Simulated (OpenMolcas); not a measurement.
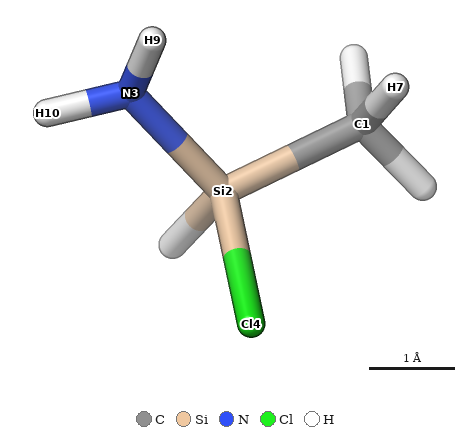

Fig. 1: The input geometry (stick view, seen at a tilt; atoms are numbered from 1 in the order of the input). Bond lengths as drawn: Cl–Si 2.08 Å, C–H 1.09 Å, C–Si 1.85 Å, H–N 1.01 Å, H–Si 1.48 Å and N–Si 1.71 Å.

**CH6ClNSi (charge +1): single-point calculation (part 1 of 2)**

- system: CH6ClNSi, charge +1, multiplicity 2
- method: B3LYP/6-31G*, UKS (OpenMolcas 26.06)

The geometry is that of the parent species in another charge or spin state. The geometry comes from this level: PBE0-D4/def2-TZVP.

The program's output
```
--- Start Module: gateway ---

                                              &GATEWAY

                       available to each process: 1.9 GB of memory, 1 thread

 Basis Set     1 Label: C.6-31GS
 Basis set is read from library:.
 basistype.tbl is not found

 Basis Set     2 Label: SI.6-31GS
 Basis set is read from library:.
 basistype.tbl is not found

 Basis Set     3 Label: N.6-31GS
 Basis set is read from library:.
 basistype.tbl is not found

 Basis Set     4 Label: CL.6-31GS
 Basis set is read from library:.
 basistype.tbl is not found

 Basis Set     5 Label: H.6-31GS
 Basis set is read from library:.
 basistype.tbl is not found

++    Symmetry information:
      ---------------------

                    Character Table for C1

                             E
                    a        1  x, y, xy, Rz, z, xz, Ry, yz, Rx, I
--

++    Basis set information:
      ----------------------

      Basis set label: C.6-31GS.........

      Electronic valence basis set:
      ------------------
      Associated Effective Charge   6.000000 au
      Associated Actual Charge      6.000000 au
      Nuclear Model: Point charge

      Shell  nPrim  nBasis  Cartesian Spherical Contaminant
         s      10       3        X
         p       4       2        X
         d       1       1        X

      Basis set label: SI.6-31GS.........

      Electronic valence basis set:
      ------------------
      Associated Effective Charge  14.000000 au
      Associated Actual Charge     14.000000 au
      Nuclear Model: Point charge

      Shell  nPrim  nBasis  Cartesian Spherical Contaminant
         s      16       4        X
         p      10       3        X
         d       1       1        X

      Basis set label: N.6-31GS.........

      Electronic valence basis set:
      ------------------
      Associated Effective Charge   7.000000 au
      Associated Actual Charge      7.000000 au
      Nuclear Model: Point charge

      Shell  nPrim  nBasis  Cartesian Spherical Contaminant
         s      10       3        X
         p       4       2        X
         d       1       1        X

      Basis set label: CL.6-31GS.........

      Electronic valence basis set:
      ------------------
      Associated Effective Charge  17.000000 au
      Associated Actual Charge     17.000000 au
      Nuclear Model: Point charge

      Shell  nPrim  nBasis  Cartesian Spherical Contaminant
         s      16       4        X
         p      10       3        X
         d       1       1        X

      Basis set label: H.6-31GS.........

      Electronic valence basis set:
      ------------------
      Associated Effective Charge   1.000000 au
      Associated Actual Charge      1.000000 au
      Nuclear Model: Point charge

      Shell  nPrim  nBasis  Cartesian Spherical Contaminant
         s       4       2        X
--

++    Molecular structure info:
      -------------------------

                    ************************************************
                    **** Cartesian Coordinates / bohr, angstrom ****
                    ************************************************

     Center  Label                x              y              z                     x              y              z
        1      C1              -1.746674       1.814704      -0.811826             -0.924300       0.960300      -0.429600
        2      SI2             -0.105069      -1.204889      -0.138706             -0.055600      -0.637600      -0.073400
        3      N3               2.269183      -0.716584       1.985724              1.200800      -0.379200       1.050800
        4      CL4              1.124198      -2.631444      -3.591991              0.594900      -1.392500      -1.900800
        5      H5              -3.250329       1.529733      -2.195106             -1.720000       0.809500      -1.161600
        6      H6              -2.569083       2.588358       0.916517             -1.359500       1.369700       0.485000
        7      H7              -0.428779       3.201763      -1.590016             -0.226900       1.694300      -0.841400
        8      H8              -1.769729      -3.192692       0.911982             -0.936500      -1.689500       0.482600
        9      H9               3.491269       0.723009       1.734013              1.847500       0.382600       0.917600
       10      H10              3.142048      -2.208523       2.785078              1.662700      -1.168700       1.473800

                    ***************************************
                    *    InterNuclear Distances / bohr    *
                    ***************************************

               1 C1            2 SI2           3 N3            4 CL4           5 H5            6 H6
    1 C1       0.000000
    2 SI2      3.502271        0.000000
    3 N3       5.510065        3.223153        0.000000
    4 CL4      5.978248        3.933362        6.007378        0.000000
    5 H5       2.062922        4.647537        7.279443        6.197029        0.000000
    6 H6       2.064478        4.644737        5.956061        7.823893        3.356632        0.000000
    7 H7       2.065516        4.650771        5.951332        6.359713        3.335111        3.352592
    8 H8       5.295853        2.797570        4.857658        5.382898        5.843584        5.836054
    9 H9       5.925297        4.489712        1.905067        6.724708        7.844611        6.393410
   10 H10      7.281736        4.483253        1.904400        6.702059        8.924084        7.688862

               7 H7            8 H8            9 H9           10 H10
    7 H7       0.000000
    8 H8       6.996227        0.000000
    9 H9       5.706151        6.609580        0.000000
   10 H10      7.820706        5.348142        3.133780        0.000000

                    *******************************************
                    *    InterNuclear Distances / angstrom    *
                    *******************************************

               1 C1            2 SI2           3 N3            4 CL4           5 H5            6 H6
    1 C1       0.000000
    2 SI2      1.853322        0.000000
    3 N3       2.915801        1.705619        0.000000
    4 CL4      3.163553        2.081445        3.178967        0.000000
    5 H5       1.091652        2.459371        3.852116        3.279327        0.000000
    6 H6       1.092475        2.457889        3.151812        4.140226        1.776253        0.000000
    7 H7       1.093024        2.461082        3.149310        3.365415        1.764864        1.774115
    8 H8       2.802445        1.480410        2.570562        2.848507        3.092292        3.088307
    9 H9       3.135532        2.375853        1.008118        3.558562        4.151189        3.383247
   10 H10      3.853329        2.372435        1.007765        3.546577        4.722422        4.068770

               7 H7            8 H8            9 H9           10 H10
    7 H7       0.000000
    8 H8       3.702244        0.000000
    9 H9       3.019565        3.497639        0.000000
   10 H10      4.138539        2.830115        1.658325        0.000000

                    **************************************
                    *    Valence Bond Angles / degree    *
                    **************************************
                          Atom centers                 Phi
                      5 H5       1 C1       6 H6       108.83
                      5 H5       1 C1       7 H7       107.77
                      6 H6       1 C1       7 H7       108.54
                      9 H9       3 N3      10 H10      110.70
--

            Nuclear Potential Energy            222.14599667 au

--- Stop Module: gateway /rc=_RC_ALL_IS_WELL_ ---

--- Start Module: seward ---

                                              &SEWARD

                       available to each process: 1.9 GB of memory, 1 thread

               SEWARD will generate:
                  Multipole Moment integrals up to order  2
                  Kinetic Energy integrals
                  Nuclear Attraction integrals (point charge)
                  One-Electron Hamiltonian integrals
                  Velocity integrals
                  Orbital angular momentum around (  0.4820  -1.1719  -1.1458 )
                  Velocity quadrupole around (  0.4820  -1.1719  -1.1458 )
                  Two-Electron Repulsion integrals

                   Integrals are discarded if absolute value <: 1.00E-14
                   Integral cutoff threshold is set to       <: 1.00E-16

            Nuclear Potential Energy            222.14599667 au

      Basis set specifications :
      Symmetry species         a
      Basis functions           80

--- Stop Module: seward /rc=_RC_ALL_IS_WELL_ ---
--- Module seward spent 2 seconds ---

--- Start Module: scf ---

                                                &SCF

                       available to each process: 1.9 GB of memory, 1 thread

++    Input section:
      --------------

      Header of the integral files:

      Cartesian coordinates in angstrom:
      -----------------------------------------------------
      No.  Label        X            Y            Z
      -----------------------------------------------------
       1   C1        -0.92430000   0.96030000  -0.42960000
       2   SI2       -0.05560000  -0.63760000  -0.07340000
       3   N3         1.20080000  -0.37920000   1.05080000
       4   CL4        0.59490000  -1.39250000  -1.90080000
       5   H5        -1.72000000   0.80950000  -1.16160000
       6   H6        -1.35950000   1.36970000   0.48500000
       7   H7        -0.22690000   1.69430000  -0.84140000
       8   H8        -0.93650000  -1.68950000   0.48260000
       9   H9         1.84750000   0.38260000   0.91760000
      10   H10        1.66270000  -1.16870000   1.47380000
      -----------------------------------------------------
      Nuclear repulsion energy =  222.14599667
--

++    Orbital specifications:
      -----------------------

      Symmetry species               1
                                     a
      Frozen orbitals                0
      Start temperature = 0.500
      End temperature   = 0.010
      Temperature Factor= 0.460
      Deleted orbitals               0
      Total number of orbitals      80
      Number of basis functions     80
--

      Molecular charge                           1.000

      Numerical integration parameters
      --------------------------------
      Radial quadrature type:                         MHL
      Size of radial grid:                            99
      Lebedev angular grid:                           41
      Angular grid pruned with the crowding factor:  1.00E+10
                                 and fading factor:  1.00E+01
      Screening threshold for integral computation:   1.00E-11
      Radial quadrature accuracy:                     1.00E-25
      Maximum batch size:                             128
      AO values are stored on disk
      The same grid will be used for all iterations.

      DFT functional specifications
      -----------------------------
      Using Libxc version: 6.2.2
      Please cite the following reference:
      S. Lehtola, C. Steigemann, M. J.T. Oliveira, and M. A.L. Marques.,  SoftwareX 7, 1–5 (2018) doi:10.1016/j.softx.2017.11.002

      * B3LYP

++    Optimization specifications:
      ----------------------------

      SCF Algorithm: Conventional USCF
      D(i)-D(i-1) density differences are used
      Number of density matrices in core                 5
      Maximum number of NDDO SCF iterations            400
      Maximum number of HF SCF iterations              400
      Threshold for SCF energy change             1.00E-10
      Threshold for density matrix                1.00E-07
      Threshold for Fock matrix                   1.00E-07
      Threshold for linear dependence             1.00E-09
      Threshold at which DIIS is turned on        1.50E-01
      Maximum depth in the DIIS procedure                5
      Maximum depth in the BFGS Hessian update          30
      Threshold at which QNR/C2DIIS is turned on  7.50E-02
      Threshold for Norm(delta) (QNR/C2DIIS)      1.00E-05
      All orbitals punched on: UHFORB
--

      Input vectors read from INPORB
      Orbital file label: *Guess orbitals

++ Convergence information
                               UHF B3LYP      iterations: Energy and convergence statistics

Iter     Tot. B3LYP      One-elec.       Two-elec.     Energy      Max Dij or  Max Fij      DNorm      TNorm      AccCon     Time
         Energy          Energy          Energy        Change      Delta Norm                                                in Sec.
   1  -839.899922268 -1630.919243799   568.873324862   0.00E+00    2.51E-01*   6.62E-01*    1.07E+01   2.73E+02   None         3.
   2  -834.528787177 -1657.761920355   601.087136508   5.37E+00*   1.23E-01*   1.56E-01*    1.10E+01   2.76E+02   EDIIS        2.
   3  -845.003480617 -1652.264957625   585.115480338  -1.05E+01*   1.43E-01*   1.26E-01*    5.37E+00   2.76E+02   EDIIS        2.
   4  -845.498411233 -1640.871904016   573.227496113  -4.95E-01*   2.79E-01*   2.14E-01*    2.70E+00   2.74E+02   EDIIS        2.
   5  -845.146038267 -1656.352354312   589.060319375   3.52E-01*   6.33E-02*   1.42E-01*    2.92E+00   2.77E+02   EDIIS        2.
   6  -845.810876600 -1649.895773562   581.938900292  -6.65E-01*   2.34E-01*   1.88E-01*    1.19E+00   2.75E+02   EDIIS        2.
   7  -845.456375837 -1645.213280963   577.610908456   3.55E-01*   1.11E-01*   7.97E-02*    2.12E+00   2.75E+02   EDIIS        2.
   8  -845.797134911 -1646.589911654   578.646780074  -3.41E-01*   7.09E-02*   2.95E-02*    1.23E+00   2.75E+02   EDIIS        2.
   9  -845.868780302 -1647.928859982   579.914083010  -7.16E-02*   4.15E-01*   2.90E-02*    9.13E-01   2.75E+02   EDIIS        2.
  10  -845.870657037 -1648.192601548   580.175947841  -1.88E-03*   3.88E-02*   1.36E-02*    7.90E-01   2.75E+02   EDIIS        2.

       Fermi aufbau procedure completed!
      nOcc(alpha)=   25
      nOcc(beta) =   24
```

The OpenMolcas run behind this (10 atoms in its input) took 74 s of wall time on one thread of AMD EPYC 7R43 (Zen 3). Launch command: `pymolcas job.input > job.log`. The host was shared with other jobs, which can slow a run.
